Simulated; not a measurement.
## LiNbF6 (R-3):H_i (+1), local modes and isotope shifts

Aim: the vibrational modes that H_i brings to LiNbF6 (R-3) at charge +1. Model: a cell of 64 host atoms with 1 H put in, relaxed beforehand.

Program: an electronic-structure code. Level of theory: plane-wave PAW DFT, PBEsol; finite-displacement force constants among the atoms nearest to a defect, the others at rest. Results are calculated unless marked as measured.

## 1. The structure

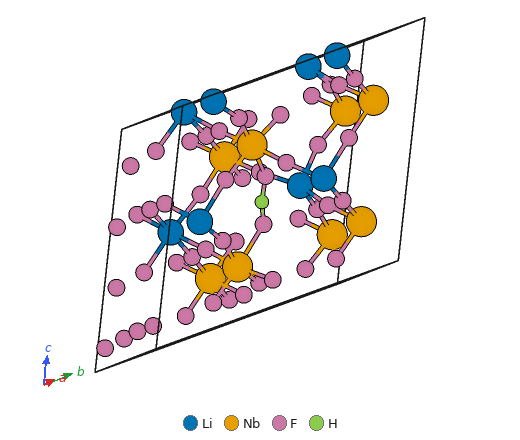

Start, viewed slightly off an axis; lithium blue, niobium orange, fluorine pink, hydrogen green. Bonds to atoms that aren't drawn are left out.

The cell holds 65 atoms: 8 Li, 8 Nb, 48 F and 1 H. Cell: a = 11.121 Å, b = 11.121 Å, c = 11.121 Å, α = 60.0°, β = 60.0°, γ = 60.0°. It derives from LiNbF6 (space group R-3). Nearest the centre at fractional (0.313, 0.597, 0.776): H65 at 0.91 Å, F30 at 1.25 Å, F29 at 1.54 Å, Li25 at 1.83 Å, F31 at 1.85 Å, F28 at 2.96 Å, F48 at 3.16 Å, F32 at 3.18 Å. The cell carries charge +1.

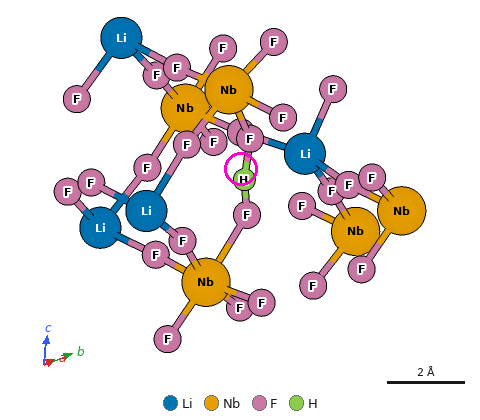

The atoms within 5 Å of the centre. A ring marks the centre wherever it is empty.

The cell's shortest repeat is 11.1 Å.

## 2. Vibrational modes, charge +1

Forces under small displacements give the force constants. A mode that lives on the defect needs only the atoms around it, at up to six displacements each.

The 5 atoms nearest to the defect's light atom are displaced in turn, the others stay at rest.

File phon.qp1/input.yaml:

```yaml
crystal:
  lattice:
    - [5.55828316, 3.20907631, 9.08242326]
    - [-5.55828316, 3.20907631, 9.08242326]
    - [0.0, -6.41815253, 9.08242329]
  atoms:
    - { symbol: Li, position: [0.24522532718, 0.24872446588, 0.24950562676] }
    - { symbol: Nb, position: [-0.00649398001, 0.00537210671, 0.00413392811] }
    - { symbol: F, position: [0.12479693345, 0.38176737273, 0.37437152188] }
    - { symbol: F, position: [0.38591508405, 0.37363642835, 0.11300234801] }
    - { symbol: F, position: [0.37138734621, 0.11988830698, 0.38228990092] }
    - { symbol: F, position: [0.37408305941, 0.11345999981, 0.12641797734] }
    - { symbol: F, position: [0.10831392514, 0.13161251461, 0.37381858609] }
    - { symbol: F, position: [0.12323882358, 0.38662009712, 0.11370699608] }
    - { symbol: Li, position: [0.24566611854, 0.24804651459, 0.75540632059] }
    - { symbol: Nb, position: [-0.0083713631, 0.00732326528, 0.49500139332] }
    - { symbol: F, position: [0.12374358741, 0.38866169774, 0.87240238512] }
    - { symbol: F, position: [0.38940186401, 0.37070659182, 0.62658760853] }
    - { symbol: F, position: [0.37496082138, 0.11601999176, 0.88446620462] }
    - { symbol: F, position: [0.37339816126, 0.12024824403, 0.62431961101] }
    - { symbol: F, position: [0.11080306415, 0.12909584382, 0.88467662412] }
    - { symbol: F, position: [0.12622728873, 0.3814088808, 0.61707715181] }
    - { symbol: Li, position: [0.23446867507, 0.76445517366, 0.25133057721] }
    - { symbol: Nb, position: [-0.00165725708, 0.50556809712, -0.00291987496] }
    - { symbol: F, position: [0.1276837455, 0.8739499395, 0.38890094944] }
    - { symbol: F, position: [0.38021002283, 0.86861990558, 0.12324402243] }
    - { symbol: F, position: [0.37974685985, 0.61793222274, 0.4003998949] }
    - { symbol: F, position: [0.36064265912, 0.63560246581, 0.08716714996] }
    - { symbol: F, position: [0.12749197732, 0.62121678072, 0.37466298813] }
    - { symbol: F, position: [0.09620548345, 0.90305951586, 0.1403840304] }
    - { symbol: Li, position: [0.20749449566, 0.79195089, 0.75439617146] }
    - { symbol: Nb, position: [0.00440177127, 0.50087184974, 0.49704551106] }
    - { symbol: F, position: [0.13464510509, 0.86799246171, 0.90185138528] }
    - { symbol: F, position: [0.37037926131, 0.87940743552, 0.62569817298] }
    - { symbol: F, position: [0.40588036722, 0.58853805528, 0.84799411056] }
    - { symbol: F, position: [0.38700774366, 0.60763910055, 0.64455009513] }
    - { symbol: F, position: [0.11254064737, 0.63515501404, 0.87639022034] }
    - { symbol: F, position: [0.10114467412, 0.90254043372, 0.626798973] }
    - { symbol: Li, position: [0.75619634805, 0.24217978858, 0.24562919451] }
    - { symbol: Nb, position: [0.49775538665, -0.00552862321, 0.0036051251] }
    - { symbol: F, position: [0.63676650847, 0.365955039, 0.38441053429] }
    - { symbol: F, position: [0.88209075405, 0.37965375861, 0.11693738523] }
    - { symbol: F, position: [0.88317258514, 0.11116598073, 0.36359422264] }
    - { symbol: F, position: [0.85233454472, 0.14276808702, 0.10493737853] }
    - { symbol: F, position: [0.61170972412, 0.12429352413, 0.37958400109] }
    - { symbol: F, position: [0.60544592827, 0.39739279949, 0.13657506915] }
    - { symbol: Li, position: [0.7595629681, 0.23919757403, 0.75222675777] }
    - { symbol: Nb, position: [0.49306148085, 0.00063148356, 0.50223109308] }
    - { symbol: F, position: [0.64168120151, 0.35934993325, 0.89305038774] }
    - { symbol: F, position: [0.8851710298, 0.37812608088, 0.61861101193] }
    - { symbol: F, position: [0.89618957961, 0.10222226663, 0.86357473065] }
    - { symbol: F, position: [0.85847788957, 0.13775511614, 0.60509309101] }
    - { symbol: F, position: [0.6177264164, 0.11648294705, 0.88458656391] }
    - { symbol: F, position: [0.61773938344, 0.38202255376, 0.63622971442] }
    - { symbol: Li, position: [0.7509221444, 0.75307443079, 0.25027928438] }
    - { symbol: Nb, position: [0.50816306334, 0.49071588544, 0.00103189373] }
    - { symbol: F, position: [0.61374625601, 0.87859072071, 0.3825640379] }
    - { symbol: F, position: [0.87439608119, 0.88341255962, 0.12313847712] }
    - { symbol: F, position: [0.8822703373, 0.62290338473, 0.37725196555] }
    - { symbol: F, position: [0.87532540758, 0.62168743073, 0.12257226621] }
    - { symbol: F, position: [0.62337127348, 0.61413352481, 0.39054010259] }
    - { symbol: F, position: [0.61793420324, 0.87328378862, 0.12527607839] }
    - { symbol: Li, position: [0.75018549915, 0.75347127526, 0.74461582411] }
    - { symbol: Nb, position: [0.51462405401, 0.48442762595, 0.50136210418] }
    - { symbol: F, position: [0.6188703512, 0.87630413426, 0.88002070856] }
    - { symbol: F, position: [0.87436933277, 0.88360712465, 0.61755724937] }
    - { symbol: F, position: [0.87528726963, 0.62357346181, 0.87857051133] }
    - { symbol: F, position: [0.88322722328, 0.6224403687, 0.61730642195] }
    - { symbol: F, position: [0.61905515349, 0.61869594709, 0.87122732421] }
    - { symbol: F, position: [0.61597015296, 0.87955118636, 0.62092100583] }
    - { symbol: H, position: [0.40984698929, 0.58428252345, 0.74231449455] }
  host:
    repeats: [2, 2, 2]
    atoms:
      - { symbol: Li, position: [0.5, 0.5, 0.5] }
      - { symbol: Nb, position: [0.0, 0.0, 0.0] }
      # ... 6 more atoms of the perfect host
total_charge: 1
basis:
  ecutwfc: 420
  xc_grid: 2
hamiltonian:
  xc: pbesol
kpoints:
  mp_grid: { grid: [1, 1, 1] }
scf:
  occupations: { method: fermi_dirac, width: 0.01 }
  max_iter: 100
output: {}
checkpoint:
  read: "../qp1.relax_smeared.run"
  write: "../phon.qp1.run"
  compress: false
  write_wavefunctions: false
  write_every: 100000
phonons:
  supercell: [1, 1, 1]
  displaced_sites: [24, 28, 29, 47, 64]
```

The run is started by

```sh
$ dft run input.yaml --threads 4 --pin off --max-ram 7536MiB --backend cpu --events-out ev --progress --plain --runs-dir out
```

Numbers of over 12 decimals in the logs are rounded to 6 here.

Log:

```text
[... repeated set-up lines and file paths are left out, and long positions are rounded to six places ...]
Engine: dft, x86_64-unknown-linux-gnu
Pseudopotentials: kind: paw
Pseudopotential: Li, paw, valence charge 3, recommended cutoff 420 eV (normal), Li.paw
Pseudopotential: Nb, paw, valence charge 13, recommended cutoff 420 eV (normal), Nb.paw
Pseudopotential: F, paw, valence charge 7, recommended cutoff 420 eV (normal), F.paw
Pseudopotential: H, paw, valence charge 1, recommended cutoff 420 eV (normal), H.paw
Functional definition: PBEsol
  exchange = pbesol_x
  correlation = pbesol_c
Crystal: 65 atoms, lattice volume = 972.017 Å³
Basis set: ecut = 420 eV, 18907 PW (Γ), exchange–correlation on 150×150×150 points (8 copies of the dense FFT grid, shifted against one another)
Bands: 297, of which v1, the nominal top of the filled ones, is band 232 counted from 1 (231 counted from 0)
Symmetry: 1 space group operations
k-points: 1
Non-local potential: Li, projectors of the file, l = 0: 3, l = 1: 2, l = 2: 1
Non-local potential: Nb, projectors of the file, l = 0: 3, l = 1: 2, l = 2: 2, l = 3: 1
Non-local potential: F, projectors of the file, l = 0: 2, l = 1: 2, l = 2: 1
Non-local potential: H, projectors of the file, l = 0: 2, l = 1: 1
PAW form: soft (Blöchl's): semilocal exchange-correlation on the pseudo side does not see the compensation charge
PAW frozen core: Nb, regenerated for the run's functional, and the local potential with it (the file was generated under x = pbe(κ = 0.804, μ = 0.219515), c = pbe(β = 0.066725))
PAW frozen core: F, regenerated for the run's functional, and the local potential with it (the file was generated under x = pbe(κ = 0.804, μ = 0.219515), c = pbe(β = 0.066725))
PAW one-centre angular grid: Li, 110 points (default); XC on 64 Gauss nodes
PAW one-centre angular grid: Nb, 590 points (default); XC on 64 Gauss nodes
PAW one-centre angular grid: F, 110 points (default); XC on 64 Gauss nodes
PAW one-centre angular grid: H, 110 points (default); XC on 64 Gauss nodes
Initial density: read from a saved state, or passed on in memory by an earlier SCF of this step, an earlier step, the calling program or the single point that the run made first
Initial wavefunctions: those read from a saved state, or passed on in memory by an earlier step or the calling program
Functional: x = pbesol(κ = 0.804, μ = 0.123457), c = pbesol(β = 0.046)
iter 1 solved again at ethr=9.51e-12 eV; its pass at ethr=3.10e-3 eV (dr2=4.41e-8 eV) is discarded
SCF iter   1: F=—  HF=-76094.527908 eV  |F-HF|=—  |Δ(HF+E_count)|=         —  Δρ=2.29e-6  dr2=4.41e-8  ethr=9.51e-12  ⟨swp⟩=3.0  Hψ=828  notcnv=0
preconditioner: auto → Resta (q_TF=auto, 2.412 Å⁻¹)  ε∞=3.4  [insulator: Δε(μ)=4.812 eV  Ē_g=15.103 eV  σ=0.010 eV  W_gap=1.00  n_scr=258 (ndim 8)  ℏωp=23.3 eV  f_vac=0.286  D(μ)=0.00/eV (n_scr^D=0)  ε∞_Penn≈3.4]
SCF iter   2: F=—  HF=-76094.527908 eV  |F-HF|=—  |Δ(HF+E_count)|=   1.89e-8  Δρ=1.25e-6  dr2=1.82e-8  ethr=9.50e-12  ⟨swp⟩=2.0  Hψ=447  notcnv=0
SCF iter   3: F=—  HF=-76094.527908 eV  |F-HF|=—  |Δ(HF+E_count)|=   1.26e-8  Δρ=8.20e-7  dr2=7.88e-9  ethr=3.91e-12  ⟨swp⟩=2.0  Hψ=488  notcnv=0
SCF iter   4: F=—  HF=-76094.527908 eV  |F-HF|=—  |Δ(HF+E_count)|=   3.48e-9  Δρ=1.88e-7  dr2=2.54e-10  ethr=1.70e-12  ⟨swp⟩=2.0  Hψ=514  notcnv=0
SCF iter   5: F=—  HF=-76094.527908 eV  |F-HF|=—  |Δ(HF+E_count)|=  2.04e-10  Δρ=1.57e-7  dr2=1.68e-10  ethr=1.00e-12  ⟨swp⟩=4.0  Hψ=909  notcnv=0
SCF iter   6: F=-76094.527908 eV  HF=-76094.527908 eV  |F-HF|=1.46e-11  |Δ(HF+E_count)|=  4.37e-11  Δρ=2.99e-8  dr2=1.12e-11  ethr=1.00e-12  ⟨swp⟩=3.0  Hψ=960  notcnv=0
SCF 1 converged in 6 iterations: F = -76094.527908 eV  dr2 = 1.12e-11
[...]
SCF 2 converged in 10 iterations: F = -76094.527907 eV  dr2 = 1.92e-12
[...]
SCF 3 converged in 7 iterations: F = -76094.527889 eV  dr2 = 4.17e-12
[...]
SCF 4 converged in 10 iterations: F = -76094.527907 eV  dr2 = 1.51e-12
[...]
SCF 5 converged in 7 iterations: F = -76094.527892 eV  dr2 = 4.91e-12
[...]
SCF 6 converged in 10 iterations: F = -76094.527902 eV  dr2 = 2.35e-12
[...]
SCF 7 converged in 7 iterations: F = -76094.527891 eV  dr2 = 4.78e-12
[...]
SCF 8 converged in 9 iterations: F = -76094.527861 eV  dr2 = 3.19e-12
[...]
SCF 9 converged in 8 iterations: F = -76094.527901 eV  dr2 = 2.82e-12
[...]
SCF 10 converged in 10 iterations: F = -76094.527872 eV  dr2 = 5.65e-12
[...]
SCF 11 converged in 8 iterations: F = -76094.527888 eV  dr2 = 2.64e-12
[...]
SCF 12 converged in 11 iterations: F = -76094.527845 eV  dr2 = 5.32e-13
[...]
SCF 13 converged in 8 iterations: F = -76094.527878 eV  dr2 = 1.74e-12
[...]
SCF 14 converged in 10 iterations: F = -76094.527907 eV  dr2 = 1.53e-12
[...]
SCF 27 converged in 8 iterations: F = -76094.527877 eV  dr2 = 2.12e-12
[...]
SCF 28 converged in 9 iterations: F = -76094.527883 eV  dr2 = 4.08e-12
[...]
SCF 29 converged in 8 iterations: F = -76094.527890 eV  dr2 = 2.83e-12
[...]
SCF 30 converged in 10 iterations: F = -76094.527871 eV  dr2 = 3.30e-12
[...]
SCF 31 converged in 8 iterations: F = -76094.527874 eV  dr2 = 2.09e-12
SCF converged after 6 iterations
Free energy (F): -76094.527908 eV
Harris-Foulkes:  -76094.527908 eV  (|F-HF|=1.46e-11)
Internal energy: -76094.527908 eV  (E = F + TS)
E sigma→0 (E₀):  -76094.527908 eV
Fermi energy:    1.586343 eV
--- Per-component energies (eV) ---
  E_band       = -5768.052424
  E_kinetic    = 13183.685840
  E_local      = -48761.667704  (includes V_loc(G=0)·N_el)
  E_nonlocal   = 4188.345554
  E_hartree    = 18182.499421
  E_xc         = -5234.480276
  E_vxc        = -6647.828433  (∫ρ·V_xc dr)
  E_paw        = -33572.123053  (= ΣΔE_a)
  E_vpaw       = -4095.683976  (= ΣTr[D̂ρ^β])
  E_aug_tail   = 0.097459  (compensation charges beyond the density's cutoff)
  E_ewald      = -24084.432068
  E_core_change = 3.546918  (= ΣΔE_core)
  E_smearing   = -0.000000  (= −TS)
  E_closure    = 0.000000  (closes the sum)
  E_deformation_potential = 9.707138  (in the stress; not in F)
  Σ components = -76094.527908   (vs F -76094.527908, Δ=0.00e0)
--- Forces (eV/Å), atoms counted from 1 ---
  atom   1  Li    -0.00006270     0.00052218     0.00065158
  atom   2  Nb    -0.00716527    -0.00046593    -0.00321611
  [... 22 atoms left out ...]
  atom  25  Li     0.00350390     0.00293156     0.00222346
  [... 1 atom left out ...]
  atom  27  F      0.00835999     0.00249103    -0.00442238
  atom  28  F     -0.00203464    -0.00310737    -0.00237139
  atom  29  F      0.00658221    -0.00046047    -0.00821487
  atom  30  F     -0.00812028    -0.00328528    -0.00642307
  atom  31  F     -0.00198946     0.00126070     0.00063666
  atom  32  F      0.00559996    -0.00676116     0.00693956
  [... 15 atoms left out ...]
  atom  48  F     -0.00140742    -0.00136944    -0.00048195
  [... 9 atoms left out ...]
  atom  58  Nb     0.00417403     0.00845407    -0.00871624
  [... 6 atoms left out ...]
  atom  65  H     -0.00300693     0.00460810     0.00851620
  max |Σ_I F_I| component: 7.21e-6 eV/Å
--- Band table (eV) ---
  k-point 0: bands = ["-55.0407", "-54.9158", "-54.5560", "-54.5234", [... 289 left out ...] "12.2938", "12.2966", "12.3133", "12.4066"]
--- Phonons: 30 displaced members + reference (amplitude 0.0025 Å, Σ member SCF iterations 267) ---
  symmetry images taken by strict's conditions (phonons.symmetry_images: auto; settled by no image being taken that strict refuses)
  force constants formed among 5 of 65 sites (Li 24, F 28, F 29, F 47, H 64); the other 60 at rest. The modes move the named sites alone.
  the frequencies, the zero-point energy and the sums are of the block with the acoustic sum rule laid on its rows. Row sums over every site: 3.0e-4 eV/Å² at the most
  transpose residual: 1.9e-4 eV/Å²
  largest component of a force at the reference: 8.5e-3 eV/Å on a named site, 9.1e-3 eV/Å on a site at rest
  frequencies among the named sites at Γ of the cell (cm⁻¹): 140.91 143.63 158.11 188.14 199.47 268.76 282.41 326.91 340.28 417.68 586.33 669.56 965.20 1259.51 1632.72
  unstable modes among the named sites: 0
  frequencies as built, with no sum rule (cm⁻¹): 140.92 143.63 158.11 188.14 199.48 268.75 282.41 326.91 340.29 417.68 586.33 669.56 965.18 1259.52 1632.71
  zero-point energy: 0.469876 eV/cell   skipped modes (ω ≤ 0): 0
  not written: the harmonic force-constant file, the file of eigenvectors (these modes' are written with the force constants), the density of states and the dispersion, which are of every site
```

The job ended after 4.5 min (4 threads of Intel Xeon Platinum 8259CL at 2.50GHz (Skylake/Cascade Lake), shared host; peak memory 1.3 GiB).

Frequencies (cm⁻¹): 141, 144, 158, 188, 199, 269, 282, 327, 340, 418, 586, 670, 965, 1260, 1633.

The highest modes, neighbours within 0.3 cm⁻¹ together, with the atoms that hold the largest share of the mass-weighted motion:

```
mode (cm⁻¹)  modes  mostly on  share
       1633      1        H65   0.97
       1260      1        H65   0.96
        965      1        H65   0.97
        670      1  2 F atoms   0.97
        586      1        F48   0.99
        418      1       Li25   0.99
        340      1       Li25   0.84
        327      1  3 F atoms   0.86
        282      1  3 F atoms   0.97
        269      1       Li25   1.00
        199      1  3 F atoms   0.99
        188      1        F48   0.89
```

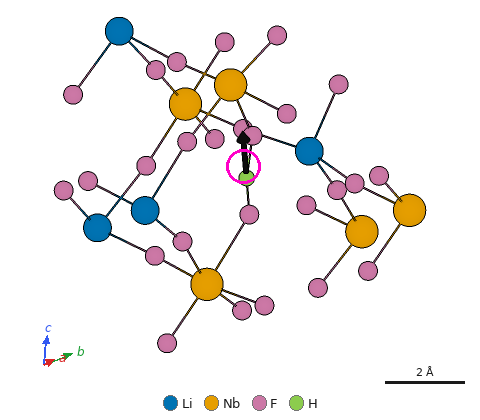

Displacements in the mode at 1633 cm⁻¹; arrows are exaggerated. A ring marks the centre wherever it is empty.

The same force constants with one atom's mass changed (harmonic; one of equivalent atoms and modes; a selection: the three modes with most weight on each atom were tried, and rows pass where the shift fits the atom's share). 0.113 u is the muon, whose zero-point motion makes the harmonic value poor.

```
atom  mass (u)  new mass (u)  mode (cm⁻¹)  with the new mass (cm⁻¹)  old over new
 H65     1.008         0.113         1633                      4807         0.340
 H65     1.008         0.113         1260                      3699         0.340
 H65     1.008         0.113          965                      2835         0.341
 H65     1.008         2.014         1633                      1174         1.390
 H65     1.008         2.014         1260                       908         1.387
 H65     1.008         2.014          965                       695         1.389
 H65     1.008         3.016         1633                       979         1.667
 H65     1.008         3.016         1260                       759         1.659
 H65     1.008         3.016          965                       578         1.671
Li25     6.940         6.015          418                       448         0.931
Li25     6.940         6.015          340                       364         0.936
Li25     6.940         6.015          269                       289         0.931
```

## 3. What came out

| Item | Value |
| --- | --- |
| atoms displaced | 5 |
| highest modes | 1633, 1260, 965, 670 cm⁻¹ |
| highest mode lies on | H65, share 0.97 |

In words: The highest mode among the displaced atoms lies at 1633 cm⁻¹, with a share of 0.97 on H65. More than 3 % above the host's highest zone-centre mode (703 cm⁻¹, from a linear-response run of the host's unit cell, which may be at another functional or a lower cutoff, so it is good to some per cent) lie 1633 cm⁻¹ (H65), 1260 cm⁻¹ (H65), 965 cm⁻¹ (H65). A mode above the host's spectrum can't spread into the crystal, and holding atoms can only lower the highest mode, so that one is local unless the host has higher modes off the zone centre. In the relaxed cell the nearest neighbours of H65 are F30 at 1.11 Å, F29 at 1.18 Å and Li25 at 2.29 Å. Deuterium moves the 1633 cm⁻¹ mode to 1174 cm⁻¹, a ratio of 1.390 against √2 = 1.414 for a hydrogen on a fixed wall. These values are harmonic: anharmonicity lowers a free stretch of hydrogen by some per cent, and for hydrogen in a short hydrogen bond or a bridge it is much larger. Limits: harmonic modes at zero temperature, the far atoms held, one cell of 65 atoms sampled at the zone centre, and PBEsol's own bond lengths, which move frequencies by a few per cent.

[Logs are printed without paths, hosts, clocks, repeated set-up lines and the standing remarks that a program may print on its own settings, such as how far it seeks lower states.]

[Hosts, paths, dates, database ids (printed as entryN), source tags and the programs' standing remarks are cut or masked in the printed files.]

[For some hosts the program warned that the k-mesh of the response run may be too coarse for force constants and the static dielectric constant; such warnings are not shown here.]
